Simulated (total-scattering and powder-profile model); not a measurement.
# Reading crystallite size from peak widths: Na₂Cu₅Si₄O₁₄

Na₂Cu₅Si₄O₁₄ (space group P1̄, No. 2), a = 5.834 Å, b = 7.927 Å, c = 8.114 Å, α = 63.3°, β = 86.9° and γ = 68.9° (computed by DFT). The lines were simulated for X-rays of 0.4138 Å with everything equal but the crystallites: large ones, ones of 100 nm and 5 nm, and ones with a microstrain of 0.4 %. The left panel shows the shape that the simulation gives one line, without its neighbours; the right one shows the widths of all lines.

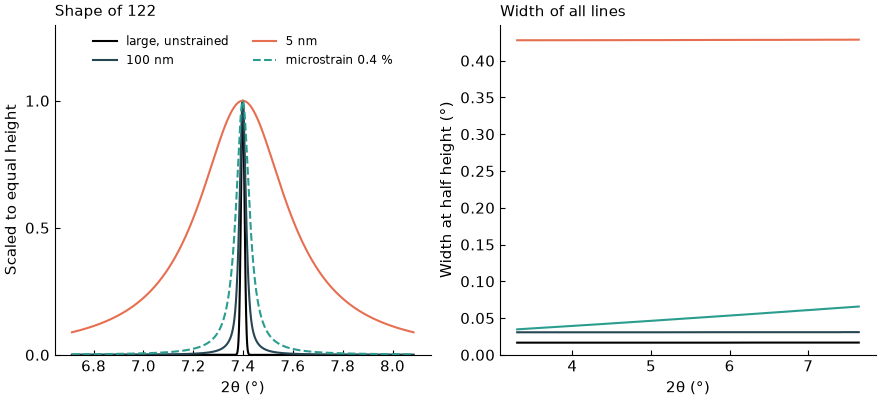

(122) at 7.4° is 0.017° wide for large, unstrained crystallites, which is the instrument's share, and 0.428° for crystallites of 5 nm. Scherrer's formula D = 0.9λ/(β cos θ), with the difference of 0.412° as β, gives 5.2 nm, close to the 5 nm put in. Microstrain, a spread of the lattice constants, broadens lines by 4ε tan θ and so acts most at high angles (0.035° to 0.066° wide over this range at 0.4 %), while the size broadens them by 1/cos θ, nearly evenly at low angles. That difference tells the two apart. The run says nothing on whether this crystal structure is the stable one.
